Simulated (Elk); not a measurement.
# NaCrO2: spin-resolved bands and density of states

Aim: the bands and densities of states of NaCrO2 in the lowest state of several starts.

Main program and level: Elk 11.2.3 (patched build); Wu-Cohen GGA; all-electron APW+lo, Dirac cores, scalar-relativistic bands.

### 1. The starting structure

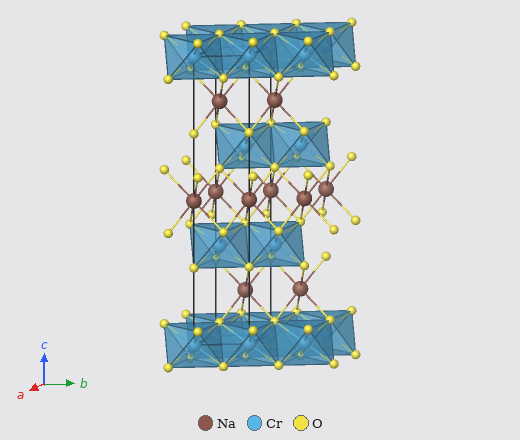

The cell as given, slightly off an axis (sodium brown, chromium blue, oxygen yellow). 1×2×1 cells are drawn. This picture shows the conventional cell, with its axes. Some periodic images of atoms are drawn too.

The cell comes from a database of computed structures and need not be the stable phase.

### 2. The magnetic state

Bands and densities of states are read from a converged potential, so the magnetic state comes first.

This is the lowest of the starts that converged (ferro +).

The last three numbers of an atom's line are a seed field in its sphere. It points against the wanted moment and shrinks by the factor reducebf each loop.

The input, elk.in:

```
tasks
  0
  33
  73

xctype
  100 118 130

rgkmax
  7.0

nempty
  8

swidth
  0.005

reducebf
  0.6

epsengy
  1e-05

maxscl
  100

lmaxi
  3

spinpol
  .true.

sppath
  './'

avec
  2.82590058829 1.63153446523 9.92882967680
  -2.82590058829 1.63153446523 9.92882967680
  0.00000000000 -3.26306893064 9.92882967680

atoms
  3
  'Na.in'
  1
  0.5000000000 0.5000000000 0.5000000000   0.000000 0.000000 0.000000
  'Cr.in'
  1
  0.0000000000 0.0000000000 0.0000000000   0.000000 0.000000 -0.300000
  'O.in'
  2
  0.2671962800 0.2671962800 0.2671962800   0.000000 0.000000 0.000000
  0.7328037200 0.7328037200 0.7328037200   0.000000 0.000000 0.000000

ngridk
  8 8 8

plot3d
  0 0 0
  1 0 0
  0 1 0
  0 0 1
  28 28 28
```

Launch:

```bash
OMP_NUM_THREADS=4 elk
```

Numbers of over 12 decimals in the logs are rounded to 6 here.

What it wrote:

```text
Warning(init1): few empty states an atom for a second variation :    8.000000000
 they are its basis, with spin, DFT+U, afieldc (12 by default), in Hartree-Fock and RDMFT; 30 and more for pressures

--- INFO.OUT ---
┌─────────────────────────┐
│ Elk code version 11.2.3 │
└─────────────────────────┘

All units are atomic (Hartree, Bohr, etc.)

┌─────────────────────────────────────────────────┐
│ Ground-state run starting from atomic densities │
└─────────────────────────────────────────────────┘

Lattice vectors :
   2.825900588       1.631534465       9.928829677
  -2.825900588       1.631534465       9.928829677
   0.000000000      -3.263068931       9.928829677

Species : 1 (Na)
 parameters loaded from : Na.in
 name : sodium
 nuclear charge    :   -11.00000000
 electronic charge :    11.00000000
 atomic mass :    41907.78703
 muffin-tin radius :    2.200000000
 number of radial points in muffin-tin :    793
 inner part over the whole radius :   0.9883648912E-02
 number on inner part of muffin-tin    :    551
 approximate nuclear radius :   0.5574345702E-04
 number of mesh points to nuclear radius :    238
 atomic positions (lattice), magnetic fields (Cartesian) :
  1 :   0.00000000  0.00000000  0.00000000    0.00000000  0.00000000  0.00000000

Species : 2 (Cr)
 parameters loaded from : Cr.in
 name : chromium
 nuclear charge    :   -24.00000000
 electronic charge :    24.00000000
 atomic mass :    94783.09202
 muffin-tin radius :    2.149499754
 number of radial points in muffin-tin :    993
 inner part over the whole radius :   0.9872269194E-02
 number on inner part of muffin-tin    :    697
 approximate nuclear radius :   0.6987106690E-04
 number of mesh points to nuclear radius :    331
 atomic positions (lattice), magnetic fields (Cartesian) :
  1 :   0.50000000  0.50000000  0.50000000    0.00000000  0.00000000 -0.30000000

Species : 3 (O)
 parameters loaded from : O.in
 name : oxygen
 nuclear charge    :   -8.000000000
 electronic charge :    8.000000000
 atomic mass :    29165.12205
 muffin-tin radius :    1.612124816
 number of radial points in muffin-tin :    593
 inner part over the whole radius :   0.9810080820E-02
 number on inner part of muffin-tin    :    406
 approximate nuclear radius :   0.5115538663E-04
 number of mesh points to nuclear radius :    174
 atomic positions (lattice), magnetic fields (Cartesian) :
  1 :  -0.23280372 -0.23280372 -0.23280372    0.00000000  0.00000000  0.00000000
  2 :   0.23280372  0.23280372  0.23280372    0.00000000  0.00000000  0.00000000

Total number of atoms per unit cell :    4
Total muffin-tin volume :    121.3035588
 ratio of muffin-tin to unit cell volume :   0.4416427435

Spin treatment :
 spin-polarised
 global magnetic field (Cartesian) :    0.000000000       0.000000000       0.000000000
 collinear magnetisation in z-direction

Number of Bravais lattice symmetries :   12
Number of crystal symmetries         :   12
Crystal has inversion symmetry
Real symmetric eigensolver will be used

k-point grid :      8     8     8
k-point offset :    0.000000000       0.000000000       0.000000000
k-point set is reduced with full crystal symmetry group
Total number of k-points :       65

Muffin-tin radius times maximum |G+k| :    7.000000000
 using average radius
Maximum |G+k| for APW functions       :    3.696979999
Maximum (1/2)|G+k|²                   :    6.833830558
Maximum |G| for potential and density :    12.00000000
Constant for pseudocharge density :    7
 order of it for each species :   14  14  14
 order of it for pair densities of each species (exact exchange by exxq0 0: 14) :   13  13   5
Radial integration step length :    1

G-vector grid sizes :     40    40    40
Number of G-vectors :     8041

Maximum angular momentum used for
 APW functions            :    8
 outer part of muffin-tin :    6
 inner part of muffin-tin :    3

Number of empty states         :     32
Total number of valence states :    100
Total number of core states    :     16

Third-order local-orbitals added for an l without core states : T
Total number of local-orbitals :     50

Using Libxc version 7.0.0
Exchange-correlation functional :    100   118   130
 gga_x_wc; gga_c_pbe
 gradient requirement :    2
 generalised gradient approximation (GGA)

Smearing type :    3
 Fermi-Dirac
Smearing width :   0.5000000000E-02
Effective electronic temperature (K) :    1578.875124

Mixing type :    3
 Broyden mixing, J. Phys. A: Math. Gen. 17, L317 (1984)

Kohn-Sham potential initialised from atomic data

┌──────────────────────────────┐
│ Self-consistent loop started │
└──────────────────────────────┘

┌─────────────────┐
│ Loop number : 1 │
└─────────────────┘

Energies :
 Fermi                       :     0.241080
 sum of occupied eigenvalues :     -773.80014990695
 electron kinetic            :      1371.7710250488
 core electron kinetic       :      1191.3295686465
 Coulomb                     :     -2655.2092927816
 Coulomb potential           :     -2048.5511543256
 nuclear-nuclear             :     -240.05194646510
 electron-nuclear            :     -2790.0603208304
 Hartree                     :      374.90297451397
 Madelung                    :     -1630.9337156188
 xc potential                :     -96.934922007250
 xc effective B-field        :    -0.91299617034130E-01
 external B-field            :      0.000000
 exchange                    :     -77.502961195758
 correlation                 :     -2.011368
 electron entropic           :    -0.57615614967674E-02
 total energy                :     -1362.9583586111
 (external B-field energy excluded from total)

Density of states at Fermi energy :    73.47174070
 (states/Hartree/unit cell)

Estimated indirect band gap :   0.1433295127E-03
 from k-point 57 to k-point 37
Estimated direct band gap   :   0.8304926350E-03
 at k-point 10

Charges :
 core                        :    16.00000000
 valence                     :    35.00000000
 interstitial                :    4.122092824
 muffin-tins (core leakage)
  species : 1 (Na)
   atom 1                    :    10.10545870     ( -0.9715865845E-07)
  species : 2 (Cr)
   atom 1                    :    21.08785362     ( -0.2167487168E-06)
  species : 3 (O)
   atom 1                    :    7.842297425     ( -0.1770687095E-06)
   atom 2                    :    7.842297425     ( -0.1770687095E-06)
 total in muffin-tins        :    46.87790718
 total calculated charge     :    50.99711472
 total charge                :    51.00000000
 error                       :   0.2885278824E-02

Moments :
 interstitial                :   0.2946663521
 muffin-tins
  species : 1 (Na)
   atom 1                    :   0.5376805437E-02
  species : 2 (Cr)
   atom 1                    :    1.883339485
  species : 3 (O)
   atom 1                    :   0.3388623455E-01
   atom 2                    :   0.3388623455E-01
 total in muffin-tins        :    1.956488760
 total moment                :    2.251155112

[... earlier loops left out ...]

┌──────────────────┐
│ Loop number : 20 │
└──────────────────┘

Energies :
 Fermi                       :     0.251740
 sum of occupied eigenvalues :     -770.43709355324
 electron kinetic            :      1375.0229012059
 core electron kinetic       :      1190.9824759743
 Coulomb                     :     -2658.6038515925
 Coulomb potential           :     -2041.7967470368
 nuclear-nuclear             :     -240.05194646510
 electron-nuclear            :     -2803.6285249212
 Hartree                     :      385.07661979385
 Madelung                    :     -1637.7054780741
 xc potential                :     -103.48931650942
 xc effective B-field        :    -0.173931
 external B-field            :      0.000000
 exchange                    :     -77.585140796696
 correlation                 :     -2.023343
 electron entropic           :    -0.12183881686921E-03
 total energy                :     -1363.1895563529
 (external B-field energy excluded from total)

Density of states at Fermi energy :   0.6783535124
 (states/Hartree/unit cell)

Estimated indirect band gap :   0.4619367040E-01
 from k-point 49 to k-point 21
Estimated direct band gap   :   0.5343751571E-01
 at k-point 21

Charges :
 core                        :    16.00000000
 valence                     :    35.00000000
 interstitial                :    4.280452748
 muffin-tins (core leakage)
  species : 1 (Na)
   atom 1                    :    10.14117228     ( -0.9715865934E-07)
  species : 2 (Cr)
   atom 1                    :    22.17065866     ( -0.2167736515E-06)
  species : 3 (O)
   atom 1                    :    7.203858156     ( -0.1742456988E-06)
   atom 2                    :    7.203858156     ( -0.1742456988E-06)
 total in muffin-tins        :    46.71954725
 total calculated charge     :    50.99729810
 total charge                :    51.00000000
 error                       :   0.2701899693E-02

Moments :
 interstitial                :   0.2491772505
 muffin-tins
  species : 1 (Na)
   atom 1                    :   0.5316411048E-03
  species : 2 (Cr)
   atom 1                    :    2.708970685
  species : 3 (O)
   atom 1                    :   0.1896516166E-01
   atom 2                    :   0.1896516166E-01
 total in muffin-tins        :    2.747432650
 total moment                :    2.996609900

┌──────────────────────────────┐
│ Self-consistent loop stopped │
└──────────────────────────────┘

Wrote STATE.OUT
```

It took 2.2 min on 4 threads of Arm Neoverse V2, shared host; peak memory 0.38 GiB.

Spin moment in the muffin-tin sphere by atom:

```
atom  spin moment in the muffin-tin sphere (μB)
 Na1                                       0.00
 Cr2                                       2.71
  O3                                       0.02
  O4                                       0.02
```

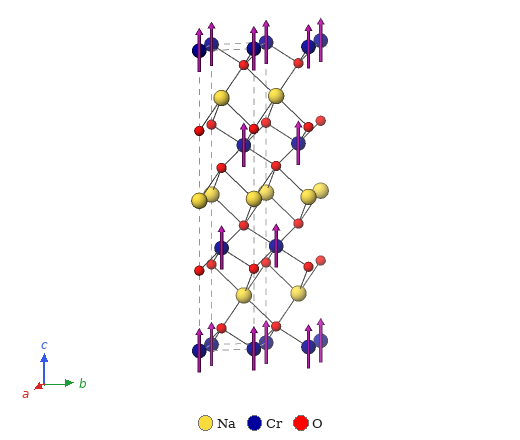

Spin moment in the muffin-tin sphere as arrows, the longest 2.71 μB. Up and down stand for the sign. Arrows give size and sign along the axis of quantisation, drawn up and down the page. Bonds to atoms that aren't drawn are left out. 1×2×1 conventional cells are drawn. Some periodic images of atoms are drawn too.

Numbers from this step:

| Item | Value |
| --- | --- |
| density of states at the Fermi level | 0.02493 states/eV/cell |
| moment between the spheres | 0.2492 μB |
| magnetization | 2.997 μB |
| final state | ferromagnetic |

### 3. Levels along a path and on the mesh

The potential is kept. Point names follow a standard table for this cell's lattice and can differ from other conventions. The density of states is interpolated from the levels on the mesh (so its value at the Fermi level can differ from the smeared one of the ground-state run), and the bands are solved anew along a path of special points.

Changes to elk.in since step 2:

```diff
@@ -1,5 +1,5 @@
 tasks
-  0
-  33
-  73
+  10
+  20
+  15
 
@@ -47,3 +47,3 @@
   1
-  0.0000000000 0.0000000000 0.0000000000   0.000000 0.000000 -0.300000
+  0.0000000000 0.0000000000 0.0000000000   0.000000 0.000000 -0.000300
   'O.in'
@@ -56,7 +56,14 @@
 
-plot3d
-  0 0 0
-  1 0 0
-  0 1 0
-  0 0 1
-  28 28 28
+wplot
+  300 60 1
+  -0.35000 0.25000
+
+plot1d
+  7 84
+  0.00000000 0.00000000 0.00000000
+  0.50000000 0.50000000 0.50000000
+  0.81533198 0.18466802 0.50000000
+  0.50000000 -0.18466802 0.18466802
+  0.50000000 0.00000000 0.00000000
+  0.00000000 0.00000000 0.00000000
+  0.34233401 -0.34233401 0.00000000
```

Launch:

```bash
OMP_NUM_THREADS=4 elk
```

What it wrote:

```text
┌─────────────────────────────────┐
│ Elk code version 11.2.3 started │
└─────────────────────────────────┘

Info(readinput): the functional depends on the density's gradient
 muffin-tin radial points multiplied by    2.00000
 (not where nrmtscf is given)

┌───────────────────┐
│ Current task : 10 │
└───────────────────┘
Info(checkmt): changed muffin-tin radius of species 2 (Cr) from   2.4000 to   2.1495
Info(checkmt): changed muffin-tin radius of species 3 (O) from   1.8000 to   1.6121

Info(findsymcrys): atomic basis shift (lattice) :
  0.5000000000      0.5000000000      0.5000000000
See GEOMETRY.OUT for new atomic positions

Info(writedos):
 Total density of states written to TDOS.OUT

 Partial density of states written to PDOS_Sss_Aaaaa.OUT
 for all species and atoms

 Spin-quantisation axis :    0.000000000       0.000000000       1.000000000

 Eigenvalues of a random matrix symmetrised with the site
 symmetries in the Yₗₘ basis written to ELMIREP.OUT for all
 species and atoms. Degenerate eigenvalues correspond to
 irreducible representations of each site symmetry group

 Interstitial density of states written to IDOS.OUT

 Fermi energy is at zero in plots

 DOS units are states/Hartree/unit cell

┌───────────────────┐
│ Current task : 20 │
└───────────────────┘

Info(bandstr):
 Band structure plot written to BAND.OUT

 Fermi energy is at zero in plot

 Vertex location lines written to BANDLINES.OUT

┌───────────────────┐
│ Current task : 15 │
└───────────────────┘

Warning(init1): few empty states an atom for a second variation :    8.000000000
 they are its basis, with spin, DFT+U, afieldc (12 by default), in Hartree-Fock and RDMFT; 30 and more for pressures

Info(writelsj):
 muffin-tin L, S and J expectation values written to LSJ.OUT

┌──────────────────┐
│ Elk code stopped │
└──────────────────┘
```

Elapsed: 56 s, on 4 threads; peak memory 0.41 GiB; 2.6 min of CPU time.

Electronic bands along the path, in eV, zero at the Fermi level; # counts the bands kept:

```
point  up #8  up #9  up #10  up #11  down #7  down #8  down #9  down #10
    Γ  -1.92  -0.99    1.90    1.91     1.09     1.10     1.90      2.71
    T  -1.92  -0.90    1.94    1.94     1.09     1.10     1.85      3.27
   H2  -0.94  -0.91    1.51    1.56     1.30     1.88     1.96      3.00
   H0  -0.94  -0.91    1.51    1.56     1.30     1.88     1.96      3.00
    L  -1.17  -0.94    1.53    1.90     0.74     2.06     2.09      3.05
    Γ  -1.92  -0.99    1.90    1.91     1.09     1.10     1.90      2.71
   S0  -0.92  -0.91    1.51    1.55     1.31     1.92     1.93      3.00
```

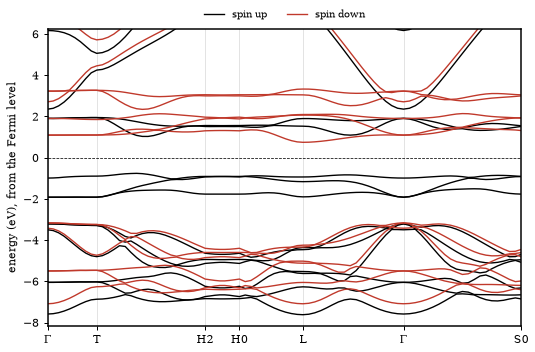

Electronic bands along the path; the two colours are the two spins.

The density of states has structure finer than the step of the table below, so its rows give means over 1 eV, whole bins alone (the curve runs from -9.52 to 6.75 eV). Peaks (eV: height): up -1.7: 4.54, -1.1: 4.09, -0.9: 5.79, 1.7: 4.17; down -6.1: 3.48, -5.3: 3.11, 2.0: 6.49, 3.0: 5.24; Na1 p up -6.5: 0.0382, -5.7: 0.024, -5.3: 0.0234, 1.4: 0.0197; Na1 p down -6.6: 0.0144, -6.1: 0.0411, -5.0: 0.0314, 3.0: 0.0237; Cr2 d up -1.7: 3.52, -1.1: 3.47, -0.9: 4.37, 1.7: 2.83.

Table of density of states by energy, zero at the Fermi level; means over each step; 7 of 8 lines; values in states/eV/cell:

```
energy (eV)      up    down  Na1 p up  Na1 p down  Cr2 d up  Cr2 d down  O3 p up
         -9       0       0         0           0         0           0        0
         -8  0.0669       0    2.6e-4           0   0.00842           0   0.0143
         -7    1.39   0.773    0.0109     0.00511     0.189      0.0586    0.318
         -6    1.65    1.31    0.0127      0.0129     0.320       0.105    0.416
         -5    1.51    2.09   0.00973      0.0166     0.225       0.265    0.424
         -4    1.30    1.61   0.00837      0.0103    0.0813      0.0603    0.428
         -3  0.0853   0.228    5.3e-4     0.00120   0.00169     0.00279   0.0314
         -2    1.07       0    5.3e-4           0     0.820           0   0.0518
         -1    1.93       0   0.00171           0      1.52           0    0.122
          0       0  2.0e-4         0           0         0      1.4e-4        0
          1   0.786    1.14   0.00525      8.0e-4     0.544       0.870   0.0562
          2    1.21    1.94   0.00494     0.00260     0.825        1.60    0.134
          3  0.0297    1.93    3.6e-4     0.00960    5.8e-4        1.41  0.00160
          4   0.102  0.0775   0.00261     0.00162   0.00341     0.00923  0.00883
          5   0.231   0.187    0.0111     0.00719   0.00970      0.0171   0.0233
          6   0.450   0.389    0.0411      0.0326    0.0134      0.0256   0.0350
```

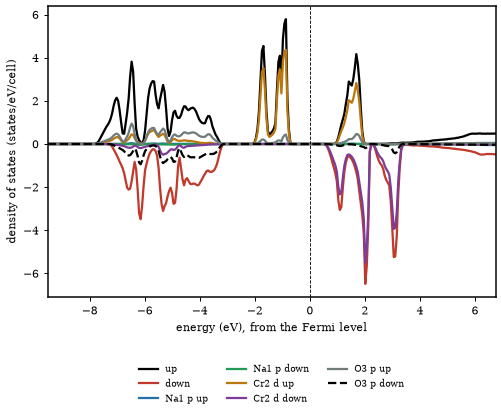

Density of states against energy. Down spins are drawn negative.

### 4. Results

| Property | Result |
| --- | --- |
| state | ferromagnetic |
| largest moment | 2.71 μB |

Right at the Fermi level (the table gives means over its steps) the density of states is 0 states/eV a cell for spin up and 0 for spin down: a gap in both channels. Within the window shown, the centres of the Cr2 d states of the two spins lie 2.5 eV apart, a rough measure of the splitting of the spins. The state is the lowest of the starts that converged. These are Kohn–Sham levels without spin–orbit coupling. With a GGA and lmaxo under 10 this build's totals carry angular errors that reach some ten meV an atom in oxides, so smaller differences are in doubt.

[Logs and program files are shortened in this print: banners, set-up blocks, solver, clock and traceback lines can be left out without a mark of their own.]

[Logs are printed without paths, hosts, clocks, repeated set-up lines and the standing remarks that a program may print on its own settings, such as how far it seeks lower states.]

[Hosts, paths, dates, database ids (printed as entryN), source tags and the programs' standing remarks are cut or masked in the printed files.]

[Where a cell is said to come from a database of computed structures, the database is the Materials Project.]
